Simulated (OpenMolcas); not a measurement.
# Nd³⁺ among point charges: CASSCF levels and susceptibility, part 2 of 2

How does a field of 2 point charges split the states of Nd³⁺, and what χT follows?

OpenMolcas 26.06; ANO-RCC-VDZP, DKH2, active space 3 electrons in 7 orbitals (4f), orbitals: highest spin of each parity. Surroundings: 2 point charges of -2 e arranged as a linear pair (D∞h), 2.92 Å from the ion.

## (5) RASSI: spin-orbit coupling between the states

a.inp

```
&RASSI
NrOfJobIphs=2 35 89
1 2 3 4 5 6 7 8 9 10 11 12 13 14 15 16 17 18 19 20 21 22 23 24 25 26 27
28 29 30 31 32 33 34 35
1 2 3 4 5 6 7 8 9 10 11 12 13 14 15 16 17 18 19 20 21 22 23 24 25 26 27
28 29 30 31 32 33 34 35 36 37 38 39 40 41 42 43 44 45 46 47 48 49 50 51
52 53 54 55 56 57 58 59 60 61 62 63 64 65 66 67 68 69 70 71 72 73 74 75
76 77 78 79 80 81 82 83 84 85 86 87 88 89
IphNames
JOB001
JOB002
EJob
SpinOrbit
DIPRint=1.0
SOCoupling=1000.0
Subsets=2
Property=9
'ANGMOM' 1 'ANGMOM' 2 'ANGMOM' 3 'MLTPL  1' 1 'MLTPL  1' 2 'MLTPL  1' 3
'AMFI' 1 'AMFI' 2 'AMFI' 3
SOProperty=3
'ANGMOM' 1 'ANGMOM' 2 'ANGMOM' 3
```

Log:

```text
SPIN-FREE ENERGIES:
  (Shifted by EMIN (a.u.) =      -9616.9166276385)

 SF State       Relative EMIN(au)   Rel lowest level(eV)    D:o, cm**(-1)      L_eff

     1             0.0000000000        0.0000000000              0.0000         6.0
     2             0.0000000000        0.0000000000              0.0000         6.0
     3             0.0014077365        0.0383064614            308.9624         6.0
     4             0.0014077365        0.0383064614            308.9624         6.0
     5             0.0020739839        0.0564359757            455.1868         6.0
     6             0.0020739839        0.0564359757            455.1868         6.0
     7             0.0024995606        0.0680165084            548.5901         6.0
     8             0.0024995606        0.0680165084            548.5901         6.0
     9             0.0028355526        0.0771593172            622.3319         6.0
    10             0.0028355526        0.0771593172            622.3319         6.0
    11             0.0030748674        0.0836714032            674.8554         6.0
    12             0.0030748674        0.0836714032            674.8554         6.0
    13             0.0031637201        0.0860892107            694.3563         6.0
    14             0.0663040737        1.8042257588          14552.0621         3.0
    15             0.0669419760        1.8215839640          14692.0655         3.0
    16             0.0669419760        1.8215839640          14692.0655         3.0
    36             0.0673412116        1.8324477202          14779.6876         5.0
    37             0.0673750488        1.8333684767          14787.1140         5.0
    38             0.0673750488        1.8333684767          14787.1140         5.0
    39             0.0674875338        1.8364293481          14811.8016         5.0
    40             0.0674875338        1.8364293481          14811.8016         5.0
    41             0.0676774968        1.8415985067          14853.4937         5.0
    42             0.0676774968        1.8415985067          14853.4937         5.0
    43             0.0678734685        1.8469311673          14896.5045         5.0
    44             0.0678734685        1.8469311673          14896.5045         5.0
    45             0.0679249946        1.8483332648          14907.8132         5.0
    46             0.0679249946        1.8483332648          14907.8132         5.0
    17             0.0684233868        1.8618952054          15017.1976         3.0
    18             0.0684233868        1.8618952054          15017.1976         3.0
    19             0.0685191245        1.8645003630          15038.2096         0.0
    20             0.0709375026        1.9303077838          15568.9822         3.0
    21             0.0709375026        1.9303077838          15568.9822         3.0
    47             0.0876324495        2.3846004312          19233.0996         4.0
    48             0.0878883640        2.3915642188          19289.2663         4.0
    49             0.0878883640        2.3915642188          19289.2663         4.0
    50             0.0886863529        2.4132786039          19464.4046         4.0
    51             0.0886863529        2.4132786039          19464.4046         4.0
    52             0.0900364066        2.4500154361          19760.7071         4.0
    53             0.0900364066        2.4500154361          19760.7071         4.0
    54             0.0918985710        2.5006875118          20169.4050         4.0
Eigenvalues of complex Hamiltonian:
   -----------------------------------
  (Shifted by EMIN (a.u.) =      -9616.9166276385)

 SO State       Relative EMIN(au)   Rel lowest level(eV)    D:o, cm**(-1)     J-value

     1            -0.0166694107        0.0000000000              0.0000         1.7
     2            -0.0166694107        0.0000000000              0.0000         1.7
     3            -0.0152945416        0.0374120954            301.7489         3.1
     4            -0.0152945416        0.0374120954            301.7489         3.1
     5            -0.0146533399        0.0548600808            442.4764         3.8
     6            -0.0146533399        0.0548600808            442.4764         3.8
     7            -0.0142475940        0.0659009909            531.5273         4.3
     8            -0.0142475940        0.0659009909            531.5273         4.3
     9            -0.0140178500        0.0721526428            581.9503         4.5
    10            -0.0140178500        0.0721526428            581.9503         4.5
    11            -0.0075881639        0.2471133154           1993.1033         1.9
    12            -0.0075881639        0.2471133154           1993.1033         1.9
    13            -0.0064607943        0.2777906046           2240.5323         3.5
    14            -0.0064607943        0.2777906046           2240.5323         3.5
    15            -0.0057952072        0.2959021516           2386.6118         4.4
    16            -0.0057952072        0.2959021516           2386.6118         4.4
    17            -0.0053589033        0.3077745862           2482.3694         5.0
    18            -0.0053589033        0.3077745862           2482.3694         5.0
    19            -0.0050849690        0.3152287190           2542.4911         5.3
    20            -0.0050849690        0.3152287190           2542.4911         5.3
    21            -0.0049527900        0.3188254906           2571.5010         5.5
    22            -0.0049527900        0.3188254906           2571.5010         5.5
    23             0.0020861396        0.5103645239           4116.3675         2.1
    24             0.0020861396        0.5103645239           4116.3675         2.1
    25             0.0031739667        0.5399658082           4355.1180         3.8
    26             0.0031739667        0.5399658082           4355.1180         3.8
    27             0.0038383702        0.5580451486           4500.9377         4.9
    28             0.0038383702        0.5580451486           4500.9377         4.9
    29             0.0042933045        0.5704245409           4600.7842         5.6
    30             0.0042933045        0.5704245409           4600.7842         5.6
    31             0.0046141185        0.5791543347           4671.1947         6.0
    32             0.0046141185        0.5791543347           4671.1947         6.0
    33             0.0048244689        0.5848782602           4717.3613         6.3
    34             0.0048244689        0.5848782602           4717.3613         6.3
    35             0.0049292940        0.5877306965           4740.3678         6.5
    36             0.0049292940        0.5877306965           4740.3678         6.5
    37             0.0121719483        0.7848133593           6329.9466         2.3
    38             0.0121719483        0.7848133593           6329.9466         2.3
    39             0.0133542827        0.8169863171           6589.4390         4.2
    40             0.0133542827        0.8169863171           6589.4390         4.2
    41             0.0140298044        0.8353682012           6737.6989         5.3
Weights of the five most important spin-orbit-free states for each spin-orbit state.

 SO State  Total energy (au)           Spin-free states, spin, and weights
 -------------------------------------------------------------------------------------------------------
    1        -0.016669       1 1.5  0.3989    2 1.5  0.3989    4 1.5  0.0775    3 1.5  0.0775    6 1.5  0.0115
    2        -0.016669       2 1.5  0.3989    1 1.5  0.3989    4 1.5  0.0775    3 1.5  0.0775    6 1.5  0.0115
    3        -0.015295       3 1.5  0.2990    4 1.5  0.2990    6 1.5  0.1451    5 1.5  0.1451    8 1.5  0.0391
    4        -0.015295       3 1.5  0.2990    4 1.5  0.2990    6 1.5  0.1451    5 1.5  0.1451    7 1.5  0.0391
    5        -0.014653       6 1.5  0.2171    5 1.5  0.2171    8 1.5  0.1817    7 1.5  0.1817   10 1.5  0.0749
    6        -0.014653       6 1.5  0.2171    5 1.5  0.2171    7 1.5  0.1817    8 1.5  0.1817   10 1.5  0.0749
    7        -0.014248       9 1.5  0.1918   10 1.5  0.1918    8 1.5  0.1514    7 1.5  0.1514   12 1.5  0.1137
    8        -0.014248       9 1.5  0.1918   10 1.5  0.1918    8 1.5  0.1514    7 1.5  0.1514   12 1.5  0.1137
    9        -0.014018      13 1.5  0.3026   11 1.5  0.2381   12 1.5  0.2381    9 1.5  0.0984   10 1.5  0.0984
   10        -0.014018      13 1.5  0.3026   11 1.5  0.2381   12 1.5  0.2381    9 1.5  0.0984   10 1.5  0.0984
   11        -0.007588       2 1.5  0.3842    1 1.5  0.3842    4 1.5  0.1006    3 1.5  0.1006    6 1.5  0.0113
   12        -0.007588       1 1.5  0.3842    2 1.5  0.3842    4 1.5  0.1006    3 1.5  0.1006    6 1.5  0.0113
```

Time for these steps: 47 s (1 thread of Arm Neoverse N1, shared host).

Spin-free states, with their symmetry labels:

```tsv
state	degeneracy	E (cm-1)	free-ion L (%)
4I	2	0	I (100)
4H	2	309	I (100)
4Gamma	2	455	I (100)
4Phi	2	549	I (100)
4Delta	2	622	I (100)
4Pi	2	675	I (100)
4Sigma	1	694	I (100)
4Sigma	1	14552	F (100)
4Pi	2	14692	F (100)
2Sigma	1	14780	H (100)
2Pi	2	14787	H (100)
2Delta	2	14812	H (100)
2Phi	2	14853	H (100)
2Gamma	2	14897	H (100)
2H	2	14908	H (100)
4Delta	2	15017	F (99)
4Sigma	1	15038	S (100)
4Phi	2	15569	F (98)
2Sigma	1	19233	G (100)
2Pi	2	19289	G (100)
2Delta	2	19464	G (100)
2Phi	2	19761	G (100)
2Gamma	2	20169	G (100)
2K	2	20865	K (100)
```

With spin-orbit coupling:

```tsv
E (cm-1)	Degeneracy	2S+1	J	abs mJ (%)	g
0.0	2	4	4.50	9/2 (100)	0.00 0.00 6.46
301.7	2	4	4.50	7/2 (100)	0.00 0.00 5.01
442.5	2	4	4.50	5/2 (100)	0.00 0.00 3.56
531.5	2	4	4.50	3/2 (100)	0.00 0.00 2.11
582.0	2	4	4.50	1/2 (100)	0.70 3.67 3.67
1993	2	4	5.50	11/2 (100)	0.00 0.00 10.51
2241	2	4	5.50	9/2 (100)	0.00 0.00 8.69
2387	2	4	5.50	7/2 (100)	0.00 0.00 6.76
2482	2	4	5.50	5/2 (100)	0.00 0.00 4.83
2542	2	4	5.50	3/2 (100)	0.00 0.00 2.91
2572	2	4	5.50	1/2 (100)	0.97 5.82 5.82
4116	2	4	6.50	13/2 (100)	0.00 0.00 14.33
4355	2	4	6.50	11/2 (100)	0.00 0.00 12.23
4501	2	4	6.50	9/2 (100)	0.00 0.00 10.02
4601	2	4	6.50	7/2 (100)	0.00 0.00 7.80
4671	2	4	6.50	5/2 (100)	0.00 0.00 5.58
4717	2	4	6.50	3/2 (100)	0.00 0.00 3.35
4740	2	4	6.50	1/2 (100)	1.12 7.77 7.77
6330	2	4	7.50	15/2 (100)	0.00 0.00 17.99
6589	2	4	7.50	13/2 (100)	0.00 0.00 15.66
6738	2	4	7.50	11/2 (100)	0.00 0.00 13.26
6837	2	4	7.50	9/2 (100)	0.00 0.00 10.86
6912	2	4	7.50	7/2 (100)	0.00 0.00 8.46
6971	2	4	7.50	5/2 (100)	0.00 0.00 6.05
```

The table of states holds 24 of 69 computed; the rest, higher up, is left out. Principal g values are given for doublets only; a zero marks a field direction without first-order Zeeman splitting.

Powder χT (cm³ K/mol): 1.31 at 2 K, 1.31 at 5 K, 1.32 at 10 K, 1.34 at 20 K, 1.39 at 50 K, 1.47 at 100 K, 1.53 at 150 K, 1.58 at 200 K, 1.62 at 250 K, 1.65 at 300 K.

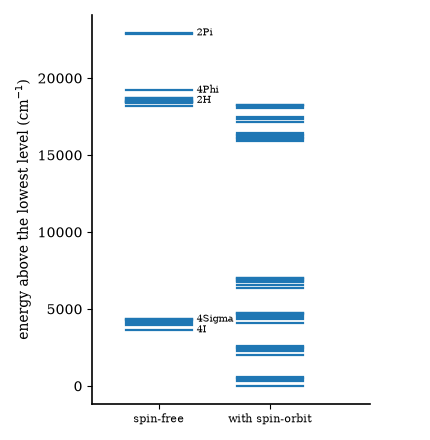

The states in the field without (left) and with (right) spin-orbit coupling.

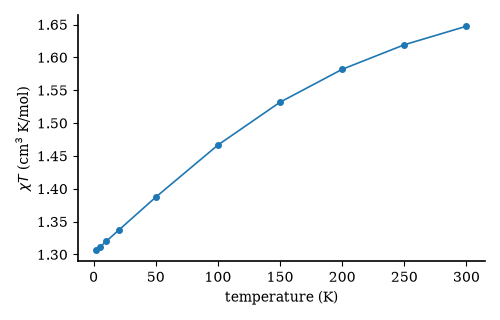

χT against temperature.

Stevens parameters of the J = 9/2 multiplet, 582 cm⁻¹ wide (cm⁻¹): B20 = -9.498e+00, B40 = -1.741e-02, B60 = -2.170e-04.

Orbitals of the lowest block (energies include the constant potential of the surroundings):

```tsv
shell	space	energy (hartree)	mean occupation	⟨r²⟩ (bohr²)
1s	inactive	-1607.7250	2.000	0.000726
2s	inactive	-264.6864	2.000	0.0119
2p	inactive	-236.8508	6.000	0.00957
3s	inactive	-59.5715	2.000	0.0804
3p	inactive	-50.5473	6.000	0.0804
3d	inactive	-37.8310	10.000	0.0684
4s	inactive	-12.9708	2.000	0.415
4p	inactive	-9.8957	6.000	0.467
4d	inactive	-5.3559	10.000	0.576
4f	RAS2		3.000	1.10
5s	inactive	-2.1381	2.000	2.43
5p	inactive	-1.2652	6.000	3.12
```

## (6) What came out

This closing draws on all 2 parts.

```
                                            quantity                           value
                                              method                          CASSCF
                              spin-free ground state  4I, 2-fold in its orbital part
first state of the same spin within the active space                  4H at 309 cm⁻¹
                                        lowest level    2-fold, g = 0.00, 0.00, 6.46
                                          next level                      301.7 cm⁻¹
                                         χT at 300 K                  1.65 cm³ K/mol
                           effective moment at 300 K                         3.63 μB
```

What this shows: The spin-free ground state (4I) comes to 100 % from free-ion I terms and keeps the highest spin of the shell. The doublets rest on orbitals optimised for another spin in at least one step, which raises them against the optimised states. Not all states of the active space went into the spin-orbit step. High states of lower spin are left out of the spin-orbit mixing, and CASSCF puts spin-flip levels too high. Point charges carry no covalency, so the field is a model and not that of real ligands.
